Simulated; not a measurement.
**Single-point calculation, with input and output: Ti₂₇CuO₂₇ (charge +1) (part 1 of 4)**

System: Ti₂₇CuO₂₇ (defect cell, 55 atoms in the cell, total charge +1).
Method: DFT PBE, scalar-relativistic, plane waves, PAW, spin-polarised.

The structure derives from an entry of the Crystallography Open Database.

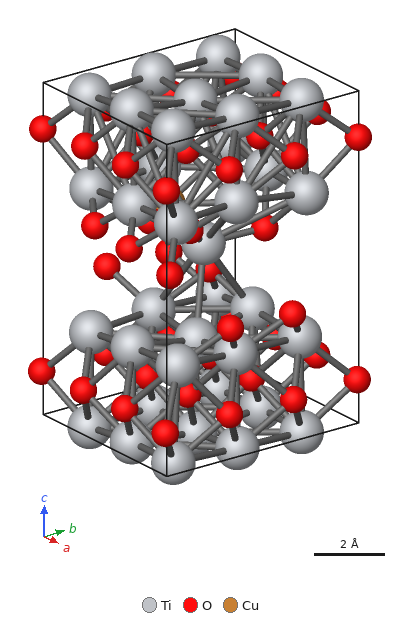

*The input geometry (ball-and-stick view of the cell of the calculation, seen slightly off an axis). An atom can appear more than once, as a periodic image.*

## Results in brief

| quantity | value |
| --- | --- |
| outcome | converged |
| electrons treated | 504 |
| free energy | −89496.0735 eV |
| Fermi energy | 12.047 eV |
| gap on the k-point mesh | none (metallic) |
| net moment of the cell | −0.85 μB |
| integrated absolute moment | 4.41 μB |
| largest force (length of the vector) | 0.517 eV/Å |
| hardware | 8 threads of AMD EPYC (Zen 5), 32 GiB of memory available, shared host |
| wall time | 2 min (CPU time 16 min) |
| peak memory | 7.8 GiB |

## Remarks

The cell is charged and computed with a neutralising background, so its energy and pressure depend on the cell and aren't those of a real crystal. The k-point mesh is coarse for a cell of this size, so the results may not be converged.

## Input
```yaml
crystal:
  lattice:
    - [9.093, 0.0, 0.0]
    - [-4.5465, 7.874769, 0.0]
    - [0.0, 0.0, 9.7131]
  atoms:
    - { symbol: Ti, position: [0.2262735749, 0.0957755885, -0.0105149301] }
    - { symbol: Ti, position: [0.2376008065, 0.0965588075, 0.2767190085] }
    - { symbol: Ti, position: [0.1773502681, 0.1367489612, 0.6918479749] }
    - { symbol: Ti, position: [0.2290786638, 0.4286671399, -0.0023191802] }
    - { symbol: Ti, position: [0.2345656048, 0.4249767235, 0.2911597519] }
    - { symbol: Ti, position: [0.2225899733, 0.4615027886, 0.7159354331] }
    - { symbol: Ti, position: [0.2313254251, 0.762410196, -0.0030912508] }
    - { symbol: Ti, position: [0.2336004424, 0.7575538725, 0.2837971672] }
    - { symbol: Ti, position: [0.2061033278, 0.8373973737, 0.7197796394], spin: 0.5 }
    - { symbol: Ti, position: [0.567031512, 0.0966536133, 0.006852874] }
    - { symbol: Ti, position: [0.5576703302, 0.1069320062, 0.2900906074] }
    - { symbol: Ti, position: [0.5378219022, 0.1282853824, 0.7114533746] }
    - { symbol: Ti, position: [0.5598988007, 0.4328076179, -0.0195695373] }
    - { symbol: Ti, position: [0.5647346389, 0.4327920101, 0.2617014785] }
    - { symbol: Ti, position: [0.5366746307, 0.4891743186, 0.5376842422] }
    - { symbol: Ti, position: [0.5666899835, 0.7687602391, 0.0023109689] }
    - { symbol: Ti, position: [0.5507466448, 0.7353973317, 0.3028267154] }
    - { symbol: Ti, position: [0.5547076708, 0.8053458088, 0.7113420856] }
    - { symbol: Ti, position: [0.8949941839, 0.1011135574, 0.0053454345] }
    - { symbol: Ti, position: [0.9149855132, 0.1116363835, 0.3002809266] }
    - { symbol: Ti, position: [0.8661585448, 0.1338190599, 0.7172218284] }
    - { symbol: Ti, position: [0.8980107049, 0.4328914763, -0.0029617153] }
    - { symbol: Ti, position: [0.8985767694, 0.4230286574, 0.2841818689] }
    - { symbol: Ti, position: [0.8350882419, 0.4687990432, 0.7201645499], spin: 0.5 }
    - { symbol: Ti, position: [0.8958757001, 0.7694544018, -0.0097986147] }
    - { symbol: Ti, position: [0.9092128605, 0.7514014232, 0.2826766973] }
    - { symbol: Ti, position: [0.85922917, 0.8183732784, 0.695227877] }
    - { symbol: O, position: [0.0093643894, -0.014640737, 0.1343654936] }
    - { symbol: O, position: [-0.0357496183, 0.0384992613, 0.5932206474] }
    - { symbol: O, position: [-0.0053543812, 0.0006664419, 0.8593598137] }
    - { symbol: O, position: [0.0102623536, 0.3194449199, 0.1370730347] }
    - { symbol: O, position: [0.0123968973, 0.3233929923, 0.3961257363] }
    - { symbol: O, position: [0.0064434979, 0.3208092008, 0.8729500338] }
    - { symbol: O, position: [0.0069879463, 0.6553899222, 0.1272355632] }
    - { symbol: O, position: [0.0142377192, 0.6451519695, 0.3880743371], spin: 0.5 }
    - { symbol: O, position: [0.0114591307, 0.6581485788, 0.8617136123] }
    - { symbol: O, position: [0.3439365112, -0.012492221, 0.1393225938] }
    - { symbol: O, position: [0.3243896528, 0.0593005851, 0.619739592] }
    - { symbol: O, position: [0.3548776904, -0.0126216293, 0.8769356969] }
    - { symbol: O, position: [0.3431183218, 0.3201783501, 0.1280439823] }
    - { symbol: O, position: [0.2993461805, 0.3639158313, 0.5806172459] }
    - { symbol: O, position: [0.3129518843, 0.3083466781, 0.8575618806] }
    - { symbol: O, position: [0.3446056294, 0.650515192, 0.1357550404] }
    - { symbol: O, position: [0.3347999707, 0.648612599, 0.3966344855] }
    - { symbol: O, position: [0.348191643, 0.6530072826, 0.8686385158] }
    - { symbol: O, position: [0.6781498544, -0.0125472833, 0.1464435063] }
    - { symbol: O, position: [0.6461165037, 0.0311412039, 0.6150533416] }
    - { symbol: O, position: [0.675402247, -0.0070048401, 0.8786519887] }
    - { symbol: O, position: [0.6757377938, 0.317574366, 0.1361927479] }
    - { symbol: O, position: [0.6299916559, 0.3585058389, 0.6143137679] }
    - { symbol: O, position: [0.6738661481, 0.3098290372, 0.8719236393] }
    - { symbol: O, position: [0.6725917222, 0.6516304522, 0.1304107661] }
    - { symbol: O, position: [0.6536170847, 0.7331042073, 0.5664237484] }
    - { symbol: O, position: [0.6827438903, 0.6879304768, 0.8556066585] }
    - { symbol: Cu, position: [0.0901169492, 0.5815389137, 0.5561600784], spin: 0.5 }
magnetization:
  spin_polarized: true
total_charge: 1
basis:
  ecutwfc: 420
  fft_grid_basis: typed
kpoints:
  mp_grid: { grid: [3, 3, 1] }
hamiltonian:
  xc: pbe
  pseudopotentials: { kind: paw }
scf:
  occupations: { method: gaussian, width: 0.05 }
output:
  forces: true
  stress: false
  eigenvalues: true
  bader: true
  write_density: true
  volumetric_format: npy
  populations: true
```

Launch command:
```bash
dft run input.yaml --threads 8 --pin off --max-ram 16384MiB --backend cpu --events-out ev --progress --plain --runs-dir out
```

## Output
```
Engine: dft, x86_64-unknown-linux-gnu
Pseudopotentials: kind: paw
Pseudopotential: Ti, paw, valence charge 12, recommended cutoff 420 eV (normal), Ti.paw
Pseudopotential: O, paw, valence charge 6, recommended cutoff 420 eV (normal), O.paw
Pseudopotential: Cu, paw, valence charge 19, recommended cutoff 420 eV (normal), Cu.paw
Functional definition: PBE
  parameter kappa = 0.804
  parameter beta = 0.06672455060314922
  exchange = pbe_x(kappa = kappa, mu = beta*pi^2/3)
  correlation = pbe_c(beta = beta)
Crystal: 55 atoms, lattice volume = 695.509 Å³
Basis set: ecut = 420 eV, 13581 PW (Γ), exchange–correlation on 128×128×144 points (8 copies of the dense FFT grid, shifted against one another)
Bands: 308, of which v1, the nominal top of the filled ones, is band 252 counted from 1 (251 counted from 0)
Symmetry: 1 space group operations
Space group: P1 (ITA 1), of the structure as read, at distance tolerance 8.9e-5 Å
Magnetic group: BNS 1.1 (UNI 1), of the structure as read, at distance tolerance 8.9e-5 Å
k-points: 5 of 9 (time reversal used)
Non-local potential: Ti, projectors of the file, l = 0: 3, l = 1: 2, l = 2: 3, l = 3: 1
Non-local potential: O, projectors of the file, l = 0: 2, l = 1: 2, l = 2: 1
Non-local potential: Cu, projectors of the file, l = 0: 3, l = 1: 2, l = 2: 3, l = 3: 1
PAW form: soft (Blöchl's): semilocal exchange-correlation on the pseudo side does not see the compensation charge
PAW one-centre angular grid: Ti, 590 points (default); XC on 64 Gauss nodes
PAW one-centre angular grid: O, 110 points (default); XC on 64 Gauss nodes
PAW one-centre angular grid: Cu, 590 points (default); XC on 64 Gauss nodes
Initial density: superposition of atomic densities (chi_scale 0.1, normalization cell, long waves kept (reshape's long-wave potential 0.71 eV rms))
Starting moments: Σ|m| = 2 μB on 4 of 55 sites
Initial wavefunctions: pseudopotential atomic-orbital guess
Functional: x = pbe(κ = 0.804, μ = 0.2195149727645171), c = pbe(β = 0.06672455060314922)
```
